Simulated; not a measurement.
# As_Na (+2) in a 64-atom cell of NaAsF6 (R-3), part 2 of 2

How does the lattice of NaAsF6 (R-3) respond to As_Na at charge +2, and which states lie at the filling edge? The model is a cell of 64 host atoms with 1 Na taken out and 1 As put in.

Plane-wave PAW DFT, PBEsol; relaxation and single points of a defect supercell at fixed charge in a uniform background.

So far: The structure; Relaxing the atoms, PBEsol.

**2. Relaxing the atoms, PBEsol (continued)**

Level of this step: plane-wave PAW DFT, PBEsol; relaxation of all atoms of a defect supercell at fixed charge in a uniform background.

Step by step:

```tsv
step	energy less that of the first step (eV)	largest force component (eV/Å)
1	0.0000	4.6246
2	-2.6727	3.0060
3	-3.7498	0.4659
4	-3.7853	0.6138
5	-3.8089	0.3122
6	-3.8966	0.2303
7	-3.9028	0.6589
8	-3.9536	0.1264
9	-3.9419	0.2177
10	-3.9662	0.1387
11	-3.9716	0.1044
12	-3.9758	0.0629
13	-3.9779	0.0598
14	-3.9809	0.0184
15	-3.9809	0.0184
16	-3.9814	0.0326
17	-3.9818	0.0195
18	-3.9818	0.0195
```

Relaxation step 9 was tried and not accepted.

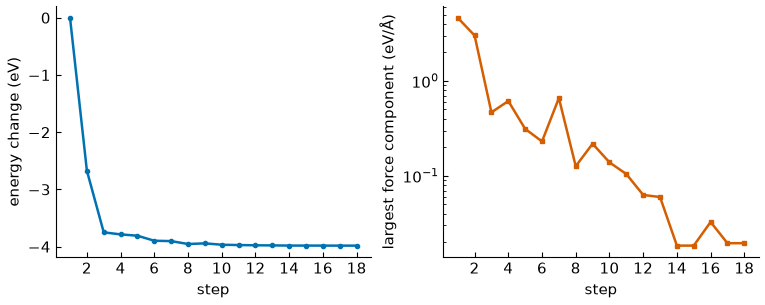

Energy and largest force along the relaxation.

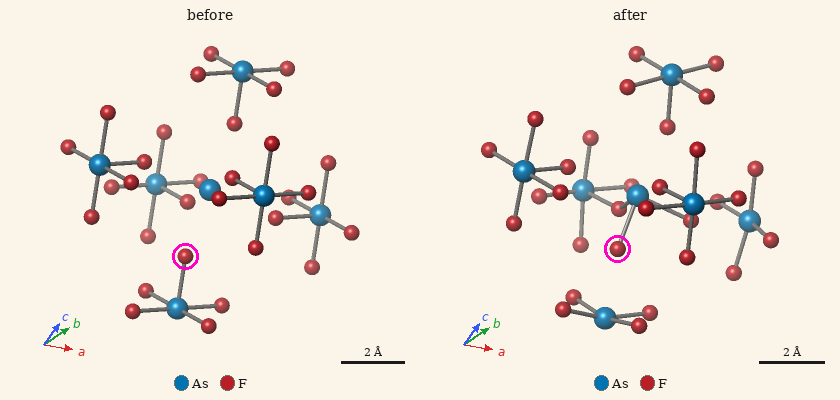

Before and after: the atoms that start within 5 Å of the centre. F14, which moves most, is ringed if it is among them.

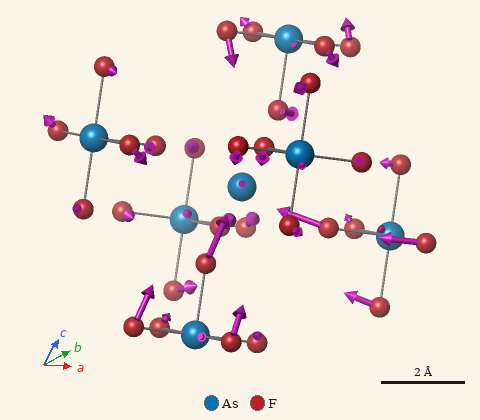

Displacements in the relaxation from the typed sites near the centre, exaggerated, the mean shift taken out; the longest in the cell stands for 0.54 Å.

The atoms that moved most (Å, from the sites as typed, ahead of the random displacement, the mean shift of all atoms taken out):

```tsv
atom	dx	dy	dz	length
F14	-0.448	-0.086	0.289	0.540
F12	-0.144	-0.321	-0.321	0.476
F48	0.016	-0.267	-0.310	0.410
F28	-0.261	-0.130	0.276	0.401
F64	-0.280	-0.102	0.187	0.352
F16	0.208	-0.134	0.193	0.314
F11	-0.192	0.234	0.062	0.309
F35	-0.061	-0.233	-0.191	0.307
```

The largest force component ends at 0.0195 eV/Å, within the tolerance of 0.02 eV/Å. The energy fell by 3.98 eV, counted from the randomly displaced start.

Neighbours of As9 at the end:

```tsv
atom	distance (Å)
F14	1.817
F12	1.858
F16	1.982
F13	2.175
F15	2.366
F11	2.454
F36	3.495
F62	3.610
F24	3.641
```

Among the atoms that came to bonding distance: F12–As9 1.86 Å (from 2.32); F14–As9 1.82 Å (from 2.32).

**3. Single point on the relaxed structure**

The relaxed structure is kept and the sampling changed to a 2×2×2 shifted mesh. This run also reports how far each state near the gap is spread.

The sampling is now a 2×2×2 shifted mesh.

The input, qp2.point/input.yaml:

```yaml
crystal:
  checkpoint: "../qp2.relax.run"
  host: checkpoint
total_charge: 2
basis:
  ecutwfc: 420
  xc_grid: 2
hamiltonian:
  xc: pbesol
kpoints:
  mp_grid: { grid: [2, 2, 2], shift: [0.5, 0.5, 0.5] }
scf:
  occupations: { method: fermi_dirac, width: 0.01 }
  max_iter: 60
output:
  forces: true
  eigenvalues: true
  charged_corrections:
    epsilon: 1.84
    static_epsilon: [3.75, 3.75, 3.97]
    defect_position: [0.25, 0.25, 0.75]
  eigenstates: { localisation: true }
  populations: true
checkpoint:
  read: "../qp2.relax.run"
  write: "../qp2.point.run"
  compress: false
  write_wavefunctions: false
  write_every: 100000
```

On the command line:

```
> dft run input.yaml --threads 4 --pin off --max-ram 14131MiB --backend cpu --events-out ev --progress --plain --runs-dir out
```

Numbers of over 12 decimals in the logs are rounded to 6 here.

The log of the run:

```text
[...]
crystal.checkpoint: the structure is that of <dir>, a `relax` run, at its step 18: its result, under pbesol at a charge of 2 e; 64 atoms read, 0 with a starting moment; crystal.structure_sha256 for this input is
[...]
Crystal: 64 atoms, lattice volume = 948.449 Å³
Basis set: ecut = 420 eV, 18487 PW (Γ), exchange–correlation on 160×160×160 points (8 copies of the dense FFT grid, shifted against one another)
Bands: 330, of which v1, the nominal top of the filled ones, is band 266 counted from 1 (265 counted from 0)
Symmetry: 1 space group operations
[...]
k-points: 4 of 8 (time reversal used)
[...]
SCF iter   4: F=-92089.648196 eV  HF=-92089.648196 eV  |F-HF|=8.51e-9  |Δ(HF+E_count)|=   2.70e-7  Δρ=2.80e-6  dr2=7.74e-8  ethr=1.88e-11  ⟨swp⟩=4.0  Hψ=5037  notcnv=0
SCF 1 converged in 4 iterations: F = -92089.648196 eV  dr2 = 7.74e-8
[...]
SCF converged after 4 iterations
Free energy (F): -92089.648196 eV
[...]
Internal energy: -92089.648196 eV  (E = F + TS)
E sigma→0 (E₀):  -92089.648196 eV
Fermi energy:    1.704999 eV
[...]
--- Forces (eV/Å), atoms counted from 1 ---
  atom   1  Na    -0.00039351     0.00077223     0.00353662
  atom   2  As    -0.00643609    -0.00951544     0.00134926
  [... 6 atoms left out ...]
  atom   9  As    -0.00222860     0.01225528    -0.00245806
  [... 1 atom left out ...]
  atom  11  F      0.00391464    -0.00247324     0.00131958
  atom  12  F      0.00241627    -0.00179683     0.00146941
  atom  13  F      0.00310404    -0.00513218     0.00089904
  atom  14  F     -0.00440412     0.00107413     0.00599423
  atom  15  F     -0.00278956     0.00082994    -0.00186148
  atom  16  F      0.00053829     0.00029535     0.00005714
  [... 7 atoms left out ...]
  atom  24  F     -0.00868946    -0.00189081    -0.00788281
  [... 11 atoms left out ...]
  atom  36  F      0.00706148    -0.01194610    -0.01355051
  [... 25 atoms left out ...]
  atom  62  F     -0.00235872     0.00012517     0.00270417
  [... 2 atoms left out ...]
  max |Σ_I F_I| component: 3.02e-5 eV/Å
--- Charged-cell corrections in eV (Makov–Payne, q = +2.000 e, ε = 1.840 of the electrons, [3.750, 3.750, 3.970] with the ions) ---
[...]
E_corr1          = +4.597377  (monopole, q²α_M/2εL)
  F Makov-Payne    = n/a  (the rows are of the electrons' constant alone; dft place-levels tells what screens the charge)
[...]
--- Band table (eV) ---
[...]
[... further k-points left out ...]
--- Löwdin populations: 64 sites ---
  site symbol       q [e]
     0     Na      8.1891
     1     As     12.7447
  [... 6 atoms left out ...]
     8     As     13.4154
  [... 1 atom left out ...]
    10      F      7.4336
    11      F      7.3950
    12      F      7.4200
    13      F      7.3893
    14      F      7.4301
    15      F      7.4031
  [... 7 atoms left out ...]
    23      F      7.4459
  [... 11 atoms left out ...]
    35      F      7.4470
  [... 25 atoms left out ...]
    61      F      7.4203
  [... 2 atoms left out ...]
  spilling = 0.004797 (of n_electrons = 532.000000)
```

It took 63 s on 4 threads of Arm Neoverse V2, shared host; peak memory 5.4 GiB.

The column dr2 measures how far the density is from self-consistency, as an energy; F and HF (Harris–Foulkes) agree once it is small.

Under PBEsol at a 2×2×2 shifted mesh the largest force component on this structure is 0.02 eV/Å.

States next to the filling edge at the first k-point, on the run's own zero (eigenstates.tsv). The participation number counts the atoms that a state is spread over, of 64; bands count from 0.

```tsv
spin	band	energy (eV)	occupation	participation	largest share on	share
both	260	-0.525	2.00	11.3	F37	0.12
both	261	-0.498	2.00	12.0	F29	0.13
both	262	-0.496	2.00	17.7	F40	0.09
both	263	-0.491	2.00	14.6	F22	0.12
both	264	-0.485	2.00	9.4	F60	0.16
both	265	-0.482	2.00	9.7	F19	0.18
both	266	3.875	0.00	10.2	As42	0.23
both	267	4.029	0.00	10.6	As58	0.22
both	268	4.295	0.00	10.3	As26	0.20
both	269	4.995	0.00	13.9	As34	0.19
both	270	5.179	0.00	19.1	As2	0.14
```

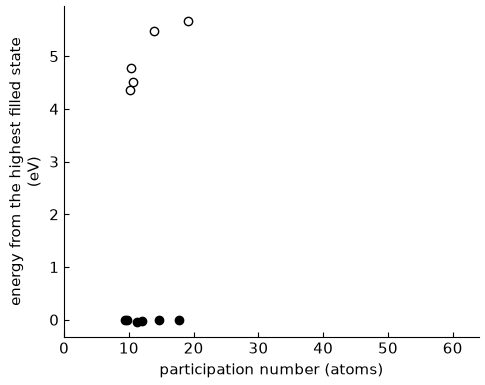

States next to the filling edge at the first k-point: energy against spread. Filled marks are occupied, open marks empty.

Under PBEsol at the first k-point of a 2×2×2 shifted mesh, the highest filled state is spread over 10 of 64 atoms, and the lowest empty one, 4.36 eV above it, is spread over 10 of 64 atoms.

Valence electrons by atom (Löwdin), nearest atoms first, with the excess over far atoms of the same element, which can also hold differences between inequivalent host sites (the log counts sites from 0):

```tsv
atom	distance from the centre (Å)	electrons	excess
As9	0.05	13.415	0.681
F14	1.79	7.389	-0.060
F12	1.85	7.395	-0.054
F16	2.02	7.403	-0.046
F13	2.14	7.420	-0.029
F15	2.37	7.430	-0.019
F11	2.49	7.434	-0.016
F36	3.51	7.447	-0.002
```

**4. One more run at this charge**

The first relaxation is repeated from another random start, with a change in its input.

The input, qp2.try0/input.yaml:

```yaml
crystal:
  lattice:
    - [5.38044056, 3.10639881, 9.45774258]
    - [-5.38044056, 3.10639881, 9.45774258]
    - [0.0, -6.21279762, 9.45774258]
  atoms:
    - { symbol: Na, position: [0.25, 0.25, 0.25] }
    - { symbol: As, position: [0.0, 0.0, 0.0] }
[... 6 atom lines left out ...]
    - { symbol: As, position: [0.25, 0.25, 0.75] }
[... 1 atom line left out ...]
    - { symbol: F, position: [0.10462578, 0.447889, 0.84062263] }
    - { symbol: F, position: [0.447889, 0.34062263, 0.60462578] }
    - { symbol: F, position: [0.34062263, 0.10462578, 0.947889] }
    - { symbol: F, position: [0.39537422, 0.052111, 0.65937737] }
    - { symbol: F, position: [0.052111, 0.15937737, 0.89537422] }
    - { symbol: F, position: [0.15937737, 0.39537422, 0.552111] }
[... 4 atom lines left out ...]
    - { symbol: F, position: [0.34062263, 0.60462578, 0.447889] }
[... 2 atom lines left out ...]
    - { symbol: F, position: [0.15937737, 0.89537422, 0.052111] }
[... 14 atom lines left out ...]
    - { symbol: F, position: [0.552111, 0.15937737, 0.39537422] }
[... 19 atom lines left out ...]
    - { symbol: F, position: [0.60462578, 0.947889, 0.84062263] }
[... 2 atom lines left out ...]
    - { symbol: F, position: [0.89537422, 0.552111, 0.65937737] }
[... 1 atom line left out ...]
    - { symbol: F, position: [0.65937737, 0.89537422, 0.552111] }
  host:
    repeats: [2, 2, 2]
    atoms:
      - { symbol: Na, position: [0.5, 0.5, 0.5] }
      - { symbol: As, position: [0.0, 0.0, 0.0] }
      # ... 6 more atoms of the perfect host
total_charge: 2
basis:
  ecutwfc: 420
  xc_grid: 2
hamiltonian:
  xc: pbesol
kpoints:
  mp_grid: { grid: [1, 1, 1], shift: [0.25, 0.25, 0.25] }
scf:
  occupations: { method: cold, width: 0.2 }
  max_iter: 60
output:
  forces: true
  charged_corrections:
    epsilon: 1.84
    static_epsilon: [3.75, 3.75, 3.97]
    defect_position: [0.25, 0.25, 0.75]
relax:
  f_tol: 0.02
  max_steps: 40
  random_displacement: { amplitude: 0.05, seed: 6381 }
```

The log of the run:

```text
[...]
Crystal: 64 atoms, lattice volume = 948.449 Å³
Basis set: ecut = 420 eV, 18487 PW (Γ), exchange–correlation on 160×160×160 points (8 copies of the dense FFT grid, shifted against one another)
Bands: 330, of which v1, the nominal top of the filled ones, is band 266 counted from 1 (265 counted from 0)
Symmetry: 1 space group operations
k-points: 1
[...]
SCF iter   1: F=—  HF=-92086.014599 eV  |F-HF|=—  |Δ(HF+E_count)|=         —  Δρ=1.09e-2  dr2=3.91e0  ethr=1.77e-3  ⟨swp⟩=4.0  Hψ=1313  notcnv=0  defer=45
[...]
SCF iter  32: F=-92084.551634 eV  HF=-92084.551635 eV  |F-HF|=1.01e-6  |Δ(HF+E_count)|=   3.53e-6  S|Δr|=   2.22e-9  Δρ=2.25e-5  dr2=4.28e-6  ethr=1.00e-12  ⟨swp⟩=1.0  Hψ=1352  notcnv=0
SCF 1 converged in 32 iterations: F = -92084.551634 eV  dr2 = 4.28e-6
[...]
relax step   1: F+E_penalty+E_count = -92084.55163419 eV  Δ(F+E_penalty+E_count) = +0.000e0 eV  max|allowed force component| = 5.734e0 eV/Å  Δτ_max = 0.0000 Å  (32 SCF iters, dr2 threshold 1.00e-5 eV, accepted)
[...]
relax step   2: F+E_penalty+E_count = -92087.82157330 eV  Δ(F+E_penalty+E_count) = -3.270e0 eV  max|allowed force component| = 3.528e0 eV/Å  Δτ_max = 0.1944 Å  (7 SCF iters, dr2 threshold 1.00e-4 eV, accepted)
[...]
relax step   5: F+E_penalty+E_count = -92089.54067992 eV  Δ(F+E_penalty+E_count) = -9.046e-2 eV  max|allowed force component| = 4.637e-1 eV/Å  Δτ_max = 0.2000 Å  (8 SCF iters, dr2 threshold 8.98e-6 eV, accepted)
[...]
[... 6 atoms left out ...]
  atom   9  As     0.00273903     0.00487676    -0.01676417
  [... 1 atom left out ...]
  atom  11  F     -0.00798326    -0.00365338     0.00759139
  atom  12  F      0.00181786     0.00856544     0.00484272
  atom  13  F      0.00020770    -0.00171333     0.00023738
  atom  14  F      0.00571147     0.00685260    -0.00641024
  atom  15  F     -0.00919427    -0.00336235     0.00366558
  atom  16  F      0.00388327    -0.00520416     0.00363932
  [... 19 atoms left out ...]
  atom  36  F     -0.00061850    -0.00435563     0.00116443
  [... 2 atoms left out ...]
  atom  39  F     -0.00291715    -0.00043317     0.00237925
  [... 19 atoms left out ...]
  atom  59  F      0.00465225     0.00238689     0.00016384
  [... 5 atoms left out ...]
  max |Σ_I F_I| component: 1.48e-4 eV/Å
[...]
--- Band table (eV) ---
[...]
--- Relaxed structure (21 steps of the walk, 21 accepted, 0 SCFs on fresh bases) ---
  F+E_penalty+E_count = -92089.64369573 eV   max|allowed force component| = 1.731e-2 eV/Å
  atoms:
    - { symbol: Na, position: [0.263076, 0.233591, 0.247682] }
    - { symbol: As, position: [0.008631, 0.003909, -0.006892] }
    [... 6 atoms left out ...]
    - { symbol: As, position: [0.249453, 0.246002, 0.754457] }
    [... 1 atom left out ...]
    - { symbol: F, position: [0.127391, 0.406980, 0.825316] }
    - { symbol: F, position: [0.427027, 0.338666, 0.615041] }
    - { symbol: F, position: [0.318263, 0.099643, 0.982808] }
    - { symbol: F, position: [0.385940, 0.043703, 0.668746] }
    - { symbol: F, position: [0.073579, 0.177054, 0.875167] }
    - { symbol: F, position: [0.180345, 0.358787, 0.599873] }
    [... 19 atoms left out ...]
    - { symbol: F, position: [0.957167, 0.330584, 0.104683] }
    [... 2 atoms left out ...]
    - { symbol: F, position: [0.532404, 0.170692, 0.407267] }
    [... 19 atoms left out ...]
    - { symbol: F, position: [0.578736, 0.976250, 0.830430] }
    [... 5 atoms left out ...]
[key lines of the parts left out:]
SCF converged after 7 iterations
Free energy (F): -92089.643696 eV
Fermi energy:    1.830771 eV
```

Elapsed: 4.3 min, on 4 threads; peak memory 2 GiB.

What was changed: wide smearing. The energy moves by 0.2 meV alone, so this change doesn't matter here.

**5. Results**

```json
{
 "charge": "+2",
 "total moment": "none, the run has no spin polarisation",
 "energy gained in the first finished relaxation of this state as set up": "3.98 eV, from the randomly displaced start",
 "largest displacement from the ideal sites": "0.54 Å",
 "neighbours of As9": "F 1.82, F 1.86, F 1.98, F 2.18, F 2.37, F 2.45 Å",
 "move of As9 off its site": "0.05 Å",
 "highest filled state at the first k-point": "spread over 10 of 64 atoms",
 "lowest empty state at the first k-point": "4.36 eV above it, spread over 10 of 64 atoms"
}
```

At charge +2 the cell relaxes by 3.98 eV from its start (a figure that depends in part on that start) in its first finished relaxation; after the last one (PBEsol) atoms stand up to 0.54 Å from the ideal sites; at the first k-point the highest filled state is spread over 10 of 64 atoms and the lowest empty one lies 4.36 eV above it. The energy fell by 3.982 eV from the randomly displaced start; against the sites as typed, F14 ends farthest off, by 0.54 Å, once the mean shift is taken out. Limits: PBEsol makes the gap too small and tends to spread out bound carriers.

[Logs are printed without paths, hosts, clocks, repeated set-up lines and the standing remarks that a program may print on its own settings, such as how far it seeks lower states.]

[Hosts, paths, dates, database ids (printed as entryN), source tags and the programs' standing remarks are cut or masked in the printed files.]

[A defect's name tells the site on which it was built; relaxed atoms can leave that site.]

[For some hosts the program warned that the k-mesh of the response run may be too coarse for force constants and the static dielectric constant; such warnings are not shown here.]
